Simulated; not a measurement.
# Single-point calculation, with input and output: Ta

Ta (slab, 12 atoms in the cell), computed with DFT PBE+D3(BJ), scalar-relativistic, plane waves, PAW, no spin polarisation.

The structure derives from an entry of the Crystallography Open Database. It belongs to a series of runs on one base structure; here: the slab at its places in the relaxed adsorbed structure. Figures and captions count atoms from 1; the log counts them from 0 in places.

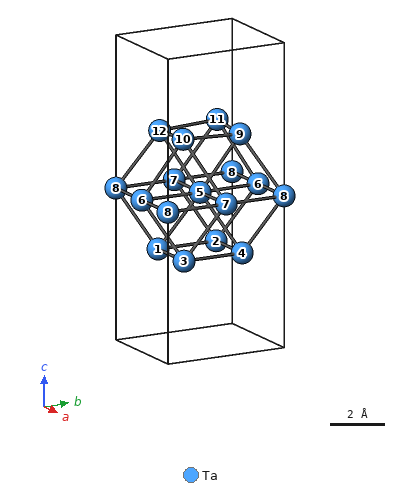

The input geometry (ball-and-stick view of the cell of the calculation, with the vacuum cut short, seen slightly off an axis; atoms are numbered from 1 in the order of the input). An atom can appear more than once, as a periodic image.

Summary

```json
{"quantity": "outcome", "value": "converged"}
{"quantity": "electrons treated", "value": "156"}
{"quantity": "free energy", "value": "−119182.9407 eV"}
{"quantity": "work function, top face", "value": "4.78 eV"}
{"quantity": "work function, bottom face", "value": "4.72 eV"}
{"quantity": "Fermi energy", "value": "1.842 eV"}
{"quantity": "gap on the k-point mesh", "value": "none (metallic)"}
{"quantity": "work function (upper face)", "value": "4.78 eV"}
{"quantity": "largest force (length of the vector)", "value": "0.940 eV/Å"}
{"quantity": "hardware", "value": "4 threads of Intel Xeon @ 2.50GHz (Skylake/Cascade Lake), 32 GiB of memory available, shared host"}
{"quantity": "wall time", "value": "22 s (CPU time 85 s)"}
{"quantity": "peak memory", "value": "1.8 GiB"}
```

Spin–orbit coupling is left out, which matters for Ta.

Input
```yaml
crystal:
  lattice:
    - [5.6896945747, 0.0, 0.0]
    - [-1.8965648582, 5.3642954889, 0.0]
    - [0.0, 0.0, 25.8523161668]
  atoms:
    - { symbol: Ta, position: [0.25, 0.25, 0.3094500295] }
    - { symbol: Ta, position: [0.25, 0.75, 0.3094500295] }
    - { symbol: Ta, position: [0.75, 0.25, 0.3094500295] }
    - { symbol: Ta, position: [0.75, 0.75, 0.3094500295] }
    - { symbol: Ta, position: [0.5010055047, 0.4997650228, 0.3963100418] }
    - { symbol: Ta, position: [0.4973664755, 0.0001102653, 0.3967191037] }
    - { symbol: Ta, position: [0.0005046788, 0.5013753265, 0.3969518905] }
    - { symbol: Ta, position: [-0.0013793768, -0.0002227513, 0.3967374785] }
    - { symbol: Ta, position: [0.7384364068, 0.7366759169, 0.4855817521] }
    - { symbol: Ta, position: [0.7527181341, 0.2406421062, 0.4901765925] }
    - { symbol: Ta, position: [0.2358875488, 0.7655189238, 0.4881993435] }
    - { symbol: Ta, position: [0.2621168845, 0.2584249338, 0.4851582066] }
basis:
  ecutwfc: 420
kpoints:
  mp_grid: { grid: [4, 4, 1] }
hamiltonian:
  xc: pbe
  dispersion: d3bj
scf:
  occupations: { method: gaussian, width: 0.1 }
output:
  forces: true
  eigenvalues: true
  write_density: true
  volumetric_format: npy
efield:
  axis: 3
  dipole_correction: true
  ramp_width: 0.04
```

Run as:
```bash
dft run input.yaml --threads 4 --pin off --max-ram 10240MiB --backend cpu --events-out ev --progress --plain --runs-dir out
```

Log
```
Engine: dft, x86_64-unknown-linux-gnu
Pseudopotentials: kind: paw
Pseudopotential: Ta, paw, valence charge 13, recommended cutoff 420 eV (normal), Ta.paw
Functional definition: PBE
  parameter kappa = 0.804
  parameter beta = 0.06672455060314922
  exchange = pbe_x(kappa = kappa, mu = beta*pi^2/3)
  correlation = pbe_c(beta = beta)
Crystal: 12 atoms, lattice volume = 789.044 Å³
Basis set: ecut = 420 eV, 15459 PW (Γ), exchange–correlation on 80×80×360 points (8 copies of the dense FFT grid, shifted against one another)
Bands: 94, of which v1, the nominal top of the filled ones, is band 78 counted from 1 (77 counted from 0)
Symmetry: 1 space group operations
Space group: P1 (ITA 1), of the structure as read, at distance tolerance 9.2e-5 Å
k-points: 10 of 16 (time reversal used)
Non-local potential: Ta, projectors of the file, l = 0: 3, l = 1: 2, l = 2: 2, l = 3: 1
PAW form: soft (Blöchl's): semilocal exchange-correlation on the pseudo side does not see the compensation charge
PAW one-centre angular grid: Ta, 590 points (default); XC on 64 Gauss nodes
Initial density: superposition of atomic densities (neutral atoms: chi_scale 0, normalization atom), corrected by the library's trained network
Initial wavefunctions: pseudopotential atomic-orbital guess
Functional: x = pbe(κ = 0.804, μ = 0.2195149727645171), c = pbe(β = 0.06672455060314922)
SCF iter   1: F=—  HF=-119182.975074 eV  |F-HF|=—  |Δ(HF+E_count)|=         —  Δρ=3.77e-3  dr2=5.65e-1  ethr=1.77e-3  p=-0.005 e·Å  D=-1.14e-3 V/Å  ΔV_dip=0.03 eV  dr2_dipole=8.09e-3  V_vac-E_F(+/−)=4.83/4.80 eV  ⟨swp⟩=10.9  Hψ=4798  notcnv=0
efield: sawtooth ramp at fractional position 0.8798 (placed from the atoms, in the widest stretch of the axis that holds none; the zero of the levels goes with the place), width 0.0400; the density the first Hamiltonian is built on has a dipole p = -0.005 e·Å; the dipole correction subtracts the counter field D = -1.14e-3 V/Å, which shifts the + side's vacuum level by +0.03 eV against the − side's; the planar-averaged density in the ramp window peaks in size at 3.7e-6 e/Å³
preconditioner: auto → LDOS  [metal: Δε(μ)=0.041 eV  Ē_g=3.559 eV  σ=0.100 eV  W_gap=0.23  n_scr=116 (ndim 8)  ℏωp=10.2 eV  f_vac=0.643  D(μ)=15.91/eV (n_scr^D=88)  β→1.0]
SCF iter   2: F=—  HF=-119182.938893 eV  |F-HF|=—  |Δ(HF+E_count)|=   3.62e-2  Δρ=1.37e-3  dr2=3.25e-2  ethr=3.62e-4  p=-0.006 e·Å  D=-1.30e-3 V/Å  ΔV_dip=0.03 eV  dr2_dipole=2.34e-3  V_vac-E_F(+/−)=4.74/4.71 eV  ⟨swp⟩=2.3  Hψ=1332  notcnv=0  defer=38
SCF iter   3: F=—  HF=-119182.940383 eV  |F-HF|=—  |Δ(HF+E_count)|=   1.49e-3  Δρ=3.67e-4  dr2=4.54e-3  ethr=2.08e-5  p=-0.009 e·Å  D=-2.09e-3 V/Å  ΔV_dip=0.05 eV  dr2_dipole=7.20e-5  V_vac-E_F(+/−)=4.78/4.73 eV  ⟨swp⟩=2.1  Hψ=1255  notcnv=0  defer=38
SCF iter   4: F=—  HF=-119182.940589 eV  |F-HF|=—  |Δ(HF+E_count)|=   2.05e-4  Δρ=1.56e-4  dr2=4.04e-4  ethr=2.91e-6  p=-0.009 e·Å  D=-2.16e-3 V/Å  ΔV_dip=0.06 eV  dr2_dipole=3.46e-5  V_vac-E_F(+/−)=4.78/4.72 eV  ⟨swp⟩=2.1  Hψ=1255  notcnv=0  defer=38
SCF iter   5: F=—  HF=-119182.940591 eV  |F-HF|=—  |Δ(HF+E_count)|=   2.34e-6  Δρ=4.78e-5  dr2=1.74e-5  ethr=2.59e-7  p=-0.010 e·Å  D=-2.24e-3 V/Å  ΔV_dip=0.06 eV  dr2_dipole=2.82e-7  V_vac-E_F(+/−)=4.78/4.72 eV  ⟨swp⟩=2.2  Hψ=1263  notcnv=0  defer=38
SCF iter   6: F=—  HF=-119182.940663 eV  |F-HF|=—  |Δ(HF+E_count)|=   7.20e-5  Δρ=1.95e-5  dr2=4.61e-6  ethr=1.12e-8  p=-0.010 e·Å  D=-2.26e-3 V/Å  ΔV_dip=0.06 eV  dr2_dipole=1.32e-9  V_vac-E_F(+/−)=4.78/4.72 eV  ⟨swp⟩=3.0  Hψ=1750  notcnv=0  defer=32
SCF iter   7: F=—  HF=-119182.940666 eV  |F-HF|=—  |Δ(HF+E_count)|=   2.91e-6  Δρ=5.66e-6  dr2=3.15e-7  ethr=2.96e-9  p=-0.010 e·Å  D=-2.26e-3 V/Å  ΔV_dip=0.06 eV  dr2_dipole=2.49e-9  V_vac-E_F(+/−)=4.78/4.72 eV  ⟨swp⟩=2.2  Hψ=1432  notcnv=0  defer=31
SCF iter   8: F=-119182.940667 eV  HF=-119182.940667 eV  |F-HF|=3.78e-8  |Δ(HF+E_count)|=   4.46e-7  Δρ=1.61e-6  dr2=3.68e-8  ethr=6.41e-11  p=-0.010 e·Å  D=-2.26e-3 V/Å  ΔV_dip=0.06 eV  dr2_dipole=2.70e-9  V_vac-E_F(+/−)=4.78/4.72 eV  ⟨swp⟩=18.2  Hψ=4801  notcnv=0
SCF 1 converged in 8 iterations: F = -119182.940667 eV  dr2 = 3.68e-8
  greatest PAW one-centre occupation: 1.000 electrons in one spin orbital (limit 2), on the Ta atom at site 4 (counted from 0), in its partial waves of l = 0
SCF converged after 8 iterations
Free energy (F): -119182.940667 eV
Harris-Foulkes:  -119182.940667 eV  (|F-HF|=3.78e-8)
Internal energy: -119182.855556 eV  (E = F + TS)
E sigma→0 (E₀):  -119182.898111 eV
Entropy (-TS):   -0.085111 eV (-7.093 meV/atom)
Fermi energy:    1.842115 eV
Dipole field:    D = -0.002226 V/Å  (p = -0.009705 e·Å, saw-weighted, corrected)
Work function:   Φ+ = 4.7779 eV   Φ− = 4.7203 eV
Levels:          The Fermi level and band energies are counted from a zero that moves with the ramp; work functions are not
--- Per-component energies (eV) ---
  E_band       = -3890.646984
  E_kinetic    = 4374.065441
  E_local      = -177582.453317  (includes V_loc(G=0)·N_el)
  E_nonlocal   = 181.844160
  E_hartree    = 86460.462109
  E_xc         = -2609.005691
  E_vxc        = -2431.881317  (∫ρ·V_xc dr)
  E_paw        = -100758.296306  (= ΣΔE_a)
  E_vpaw       = -1353.173232  (= ΣTr[D̂ρ^β])
  E_aug_tail   = 0.001802  (compensation charges beyond the density's cutoff)
  E_efield     = 0.000011  (sawtooth field / dipole correction)
  E_vefield    = -0.018023  (∫n·V_field dr)
  E_ewald      = 70755.625645
  E_disp       = -5.099412  (pairwise vdW)
  E_smearing   = -0.085111  (= −TS)
  E_closure    = 0.000000  (closes the sum)
  Σ components = -119182.940667   (vs F -119182.940667, Δ=0.00e0)
--- Forces (eV/Å), atoms counted from 1 ---
  atom   1  Ta    -0.04239508     0.05723841     0.03577377
  atom   2  Ta    -0.03795625     0.01839465    -0.17175490
  atom   3  Ta     0.11124555    -0.08095066    -0.04827721
  atom   4  Ta    -0.06627984     0.01597843     0.03332282
  atom   5  Ta    -0.10695547     0.03080195     0.15054850
  atom   6  Ta     0.14786355     0.01314593     0.59288015
  atom   7  Ta    -0.06006336    -0.10432795     0.56734529
  atom   8  Ta    -0.03525732     0.04214026     0.35673856
  atom   9  Ta     0.06822163     0.05474083    -0.10708700
  atom  10  Ta    -0.30294347     0.32289166    -0.82940204
  atom  11  Ta     0.47830603    -0.39057273    -0.55991618
  atom  12  Ta    -0.15379269     0.02052355    -0.02021917
  max |Σ_I F_I| component: 4.74e-5 eV/Å
--- Band table (eV; the first three rows and the last of 10) ---
  k-point 0: bands = ["-65.6832", "-65.6268", "-65.6055", "-65.5462", "-65.5395", "-65.5379", "-65.5284", "-65.4954", "-65.3144", "-65.2767", "-65.2336", "-65.1548", "-32.6749", "-32.6519", "-32.6467", "-32.5978", "-32.5832", "-32.5566", "-32.5473", "-32.5430", "-32.5412", "-32.3154", "-32.2980", "-32.2746", "-32.2621", "-32.2181", "-32.1822", "-32.1477", "-32.1058", "-31.9646", "-31.9396", "-31.8490", "-31.8341", "-31.8099", "-31.8029", "-31.7431", "-31.6895", "-31.6672", "-31.6352", "-31.5734", "-31.5618", "-31.5596", "-31.5273", "-31.4886", "-31.3968", "-31.3880", "-31.3455", "-31.3170", "-5.5429", "-3.8801", "-2.8317", "-2.2770", "-2.2639", "-2.1439", "-2.1293", "-2.0995", "-1.8181", "-1.6445", "-1.2556", "-1.2438", "-1.2154", "0.1412", "0.2029", "0.2447", "0.2732", "0.2933", "0.2964", "0.3415", "0.3672", "0.7917", "1.0495", "1.3319", "1.5237", "1.6039", "1.6056", "2.0068", "2.2364", "2.3900", "2.4036", "2.9009", "3.0128", "3.0470", "3.1013", "3.4652", "3.4675", "3.6758", "4.4383", "4.4512", "4.4809", "4.5210", "5.0686", "5.1657", "5.1958", "5.3215"]
  k-point 1: bands = ["-65.6784", "-65.6264", "-65.5960", "-65.5485", "-65.5477", "-65.5330", "-65.5316", "-65.5015", "-65.3073", "-65.2792", "-65.2350", "-65.1581", "-32.6263", "-32.5809", "-32.5631", "-32.5543", "-32.5302", "-32.5226", "-32.4990", "-32.4762", "-32.4235", "-32.3225", "-32.3126", "-32.2921", "-32.2498", "-32.2030", "-32.1810", "-32.1617", "-32.1257", "-31.9875", "-31.9197", "-31.8858", "-31.8792", "-31.8707", "-31.7956", "-31.7726", "-31.7558", "-31.6759", "-31.6263", "-31.6123", "-31.5969", "-31.5894", "-31.5618", "-31.4967", "-31.4947", "-31.4493", "-31.3811", "-31.3444", "-5.0440", "-3.3991", "-2.6206", "-2.3168", "-2.0742", "-1.8698", "-1.7933", "-1.7089", "-1.4302", "-1.4178", "-1.1696", "-0.8318", "-0.6036", "0.1488", "0.2075", "0.3440", "0.3760", "0.4097", "0.4701", "0.5426", "0.6052", "0.7222", "1.0877", "1.1820", "1.1914", "1.3456", "1.3992", "1.7344", "1.8615", "1.8997", "2.2841", "2.3124", "2.3749", "2.4371", "2.5382", "2.7363", "3.2308", "3.4835", "3.6193", "3.6827", "4.3860", "4.4774", "4.7458", "4.8882", "4.9361", "4.9922"]
  k-point 2: bands = ["-65.6730", "-65.6267", "-65.5766", "-65.5678", "-65.5496", "-65.5353", "-65.5216", "-65.5129", "-65.2921", "-65.2903", "-65.2356", "-65.1615", "-32.5445", "-32.5362", "-32.4996", "-32.4923", "-32.4757", "-32.4704", "-32.4187", "-32.3978", "-32.3584", "-32.3415", "-32.2680", "-32.2271", "-32.2134", "-32.1473", "-32.1442", "-32.1276", "-32.1071", "-32.0804", "-32.0716", "-32.0054", "-31.9882", "-31.9388", "-31.7787", "-31.7692", "-31.7053", "-31.7001", "-31.6735", "-31.6617", "-31.6458", "-31.6163", "-31.6042", "-31.6012", "-31.5553", "-31.4990", "-31.3859", "-31.3502", "-3.8113", "-3.8001", "-2.4290", "-2.4171", "-1.3364", "-1.2835", "-1.2749", "-1.2324", "-1.1497", "-1.1226", "-0.5539", "-0.5355", "0.0098", "0.0734", "0.1423", "0.1872", "0.3227", "0.3336", "0.3720", "0.5196", "0.8114", "0.8802", "1.0841", "1.1404", "1.1567", "1.2271", "1.2957", "1.3458", "1.4063", "1.4646", "1.6161", "1.6823", "2.0206", "2.0449", "2.1496", "2.3490", "3.1183", "3.2788", "3.5339", "3.5678", "3.6626", "3.7542", "3.7906", "3.8744", "4.6511", "4.8746"]
  k-point 9: bands = ["-65.6678", "-65.6175", "-65.5578", "-65.5534", "-65.5502", "-65.5424", "-65.5377", "-65.5369", "-65.2868", "-65.2709", "-65.2551", "-65.1671", "-32.4668", "-32.4461", "-32.4135", "-32.3989", "-32.3946", "-32.3701", "-32.2648", "-32.2318", "-32.2240", "-32.2129", "-32.1907", "-32.1561", "-32.1488", "-32.1068", "-32.1017", "-32.0808", "-32.0755", "-32.0612", "-32.0603", "-32.0305", "-32.0233", "-32.0071", "-31.9713", "-31.9255", "-31.8475", "-31.8352", "-31.8256", "-31.7682", "-31.7114", "-31.6502", "-31.6400", "-31.6260", "-31.6114", "-31.6099", "-31.5388", "-31.5104", "-3.2826", "-3.2391", "-1.7725", "-1.7553", "-1.7319", "-1.7218", "-1.0782", "-1.0157", "-0.7497", "-0.7447", "0.1119", "0.1913", "0.2109", "0.2324", "0.3042", "0.4372", "0.4758", "0.4943", "0.6398", "0.6540", "0.8518", "0.9944", "1.0006", "1.1522", "1.4920", "1.5801", "1.6881", "1.7349", "1.7497", "1.7969", "1.7982", "1.9084", "2.0260", "2.1181", "2.2558", "2.6323", "2.7509", "2.8496", "2.9031", "2.9290", "3.5587", "3.5774", "3.6105", "3.8481", "3.8712", "3.9463"]
```

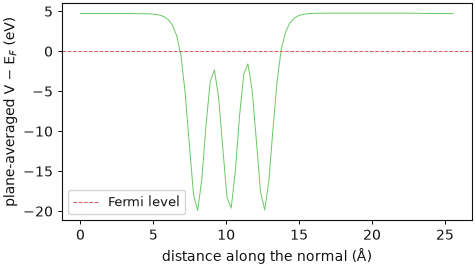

Plane average of the electrostatic potential energy of an electron across the cell, from the Fermi level. The vacuum level lies 4.78 eV above the Fermi level on the upper side and 4.72 eV on the lower.

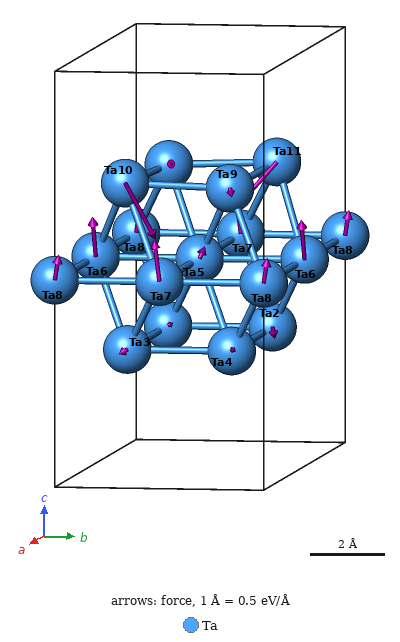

Forces on the atoms as pink arrows (ball-and-stick view of the cell of the calculation, with the vacuum cut short, seen slightly off an axis; atoms are numbered from 1 in the order of the input). The largest act on Ta10 (0.94 eV/Å); Ta11 (0.83 eV/Å); Ta6 (0.61 eV/Å); Ta7 (0.58 eV/Å), among others. The geometry is not a stationary point of this energy.

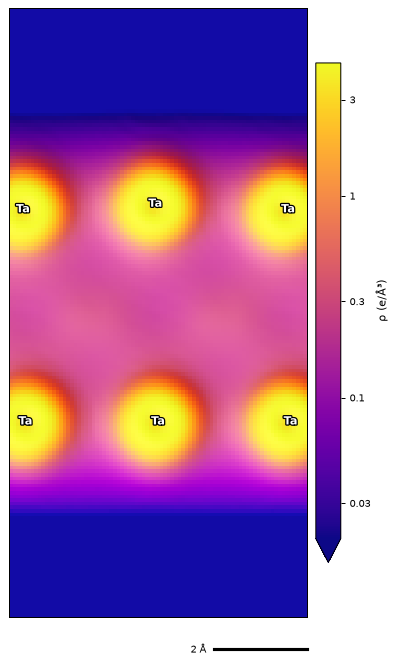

Valence pseudo-density on the (100) plane of the calculation cell, a cut from vacuum to vacuum. Atoms in the plane: Ta. Ta–Ta (2.84 Å): ρ is about 0.33 e/Å³ halfway. Ta–Ta (2.84 Å): the density is about 0.33 e/Å³ at the midpoint. The density dies away to nearly zero in the vacuum. The fields are those of the smooth PAW valence density.

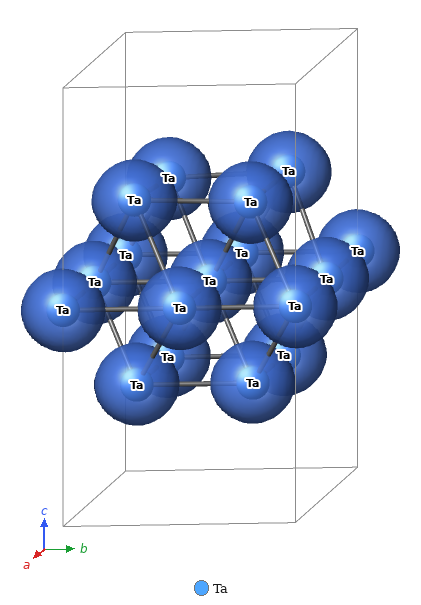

Isosurface of the valence pseudo-density at 0.6 e/Å³ (blue), seen slightly off an axis. Sticks mark near contacts. At this value the density breaks into separate islands; it holds about 70 % of the electrons treated as valence (semicore included). It is pinched off along the Ta–Ta (2.76 Å), Ta–Ta (2.83 Å), Ta–Ta (2.87 Å) and Ta–Ta (2.91 Å) contacts. On the grid the lowest density along these lines, outside the cores, is 0.38 e/Å³ (Ta–Ta, 2.76 Å), 0.34 e/Å³ (Ta–Ta, 2.83 Å), 0.31 e/Å³ (Ta–Ta, 2.87 Å) and 0.3 e/Å³ (Ta–Ta, 2.91 Å).
